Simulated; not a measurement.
# Te2Pd (P-3m1): a Bloch–Grüneisen fit of the computed resistivity

Aim: condense the phonon-limited resistivity of Te2Pd (P-3m1) into a transport Debye temperature and an amplitude, and test the fit on a temperature held back.

The resistivities were computed with an electronic-structure code (DFT PBEsol, scalar-relativistic, plane waves, PAW; PAW set soft_1) from the linearised Boltzmann equation with harmonic phonons, on q 3×3×3, k 15×15×9, scattering 24×24×16; the fit below is done by hand on them.

Experimental background.

“Heat capacity evidence for conventional superconductivity in the Type-II Dirac semi-metal PdTe2” (2018, arxiv:1801.03288) reports for PdTe2, by electrical transport (modified Bridgman single crystal, RRR about 75): in-plane resistivity at 300 K (in ab-plane, zero field) 70 μΩ cm.

**1. Computed resistivities**

It takes space group P-3m1 (No. 164, trigonal). The conventional cell has a = 4.047 Å, b = 4.047 Å, c = 5.060 Å, α = 90.00°, β = 90.00°, γ = 120.00°. Te on site d has 3 Pd at 2.70 Å as nearest neighbours. Pd on site a has 6 Te at 2.70 Å as nearest neighbours.

This is the relaxed cell of the run, from steps not shown here.

The mean resistivity of the three axes from 50 to 800 K, with one row held back; the colder rows stay outside the fit and test it at the end:

```csv
T (K),ρ (μΩ cm)
50,1.585
80,3.746
100,5.173
150,8.551
200,11.74
273,16.21
300,17.82
400,23.69
500,?
600,35.09
800,46.27
```

The resistivity is not converged: the component that moves most changes by 11 % between the two finest meshes at 300 K.

**2. The fit**

Bloch and Grüneisen's form is ρ(T) = A (T/Θ)⁵ J₅(Θ/T), with J₅(z) the integral of x⁵/((eˣ − 1)(1 − e⁻ˣ)) from 0 to z. It goes as T⁵ far below Θ and as A T/(4Θ) far above. For a trial Θ the best A is the geometric mean of ρ/[(T/Θ)⁵ J₅] over the rows, and the scatter of that ratio measures the fit:

```csv
Θ (K),A (μΩ cm),scatter (%)
106,23.62,11.7
142,32.78,6.6
160,37.70,3.8
178,42.90,1.9
196,48.41,4.1
222,56.96,9.2
268,74.10,19.4
```

The scatter is least at Θ = 178 K, with A = 42.90 μΩ cm (1.9 % r.m.s.).

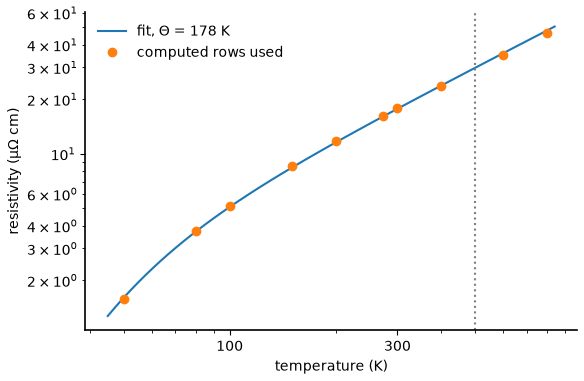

The fit through the rows used; the dotted line marks the temperature held back.

**3. Prediction and check**

At T = 500 K, Θ/T = 0.356, J₅ = 0.003987 and (T/Θ)⁵ = 174.9, so the fit gives 29.92 μΩ cm. The computed value is 29.43 μΩ cm: the fit is off by +1.66 %. Outside its range, at 20 K, it gives 0.0844 against 0.0968 μΩ cm computed, 0.87 times that; at that temperature the run's own test moves by 15 % between meshes in the component that moves most. Among the rows used, the largest miss is +3.9 %, at 800 K.

**4. Reading Θ and A**

Θ = 178 K is 1.43 times ħω_log/k_B (124 K) and 0.67 of the highest phonon frequency (267 K). The high-temperature slope of the fit, A/(4Θ), is 0.0603 μΩ cm/K. The same slope from the run's transport coupling and plasma energy, 2π k_B λ_tr/(ħ ε₀ ω_p²) with λ_tr = 0.519, 0.519, 0.511 (xx, yy, zz) and ħω_p = 5.83, 5.83, 5.39 (xx, yy, zz) eV, is 0.0646 μΩ cm/K in the mean of the axes, +7.1 % from it. For comparison, the computed rows rise by 0.0559 μΩ cm/K between the two hottest.

**5. Results**

| Property | Result |
| --- | --- |
| Θ | 178 K |
| A | 42.90 μΩ cm |
| scatter of the fit | 1.9 % |
| held-back row at 500 K, fit against computed | 29.92 against 29.43 μΩ cm |

**Reading.** Two numbers, Θ = 178 K and A = 42.9 μΩ cm, hold the computed ρ(T) from 50 to 800 K within 1.90 % r.m.s. and predict the held-back row within 1.66 %. By the run's own test the resistivity at 300 K moves by 11 % between its two finest scattering meshes, in the component that moves most. The mean hides an anisotropy: at 300 K the components are 16.9, 16.9, 19.7 (xx, yy, zz) μΩ cm. The fit describes the calculation: impurities, thermal expansion, changes of phase and anharmonicity are in neither.

Calculation against experiment:

```
                                                                                                                       quantity  measured  q 3×3×3, fine 24×24×16
in-plane resistivity at 300 K (computed: phonon part alone; the measured value holds the sample's residual resistivity) (μΩ cm)        70         16.90 (-75.9 %)
```

Measured values from arxiv:1801.03288 (2018).

Verdict: The in-plane resistivity at 300 K is off by -75.9 %: a clear miss.

Cost of the run (DFPT phonons and electron-phonon coupling, PBEsol, Te2Pd, 3 atoms, k-mesh 15×15×9, cutoff 420 eV, q-mesh 3×3×3, dense mesh 24×24×16): 2.5 min of wall time on 1 × NVIDIA GB200 (shared by up to 2 runs) with 16 threads of Arm Neoverse V2, shared host.

[Logs are printed without paths, hosts, clocks, repeated set-up lines and the standing remarks that a program may print on its own settings, such as how far it seeks lower states.]

[Hosts, paths, dates, database ids (printed as entryN), source tags and the programs' standing remarks are cut or masked in the printed files.]
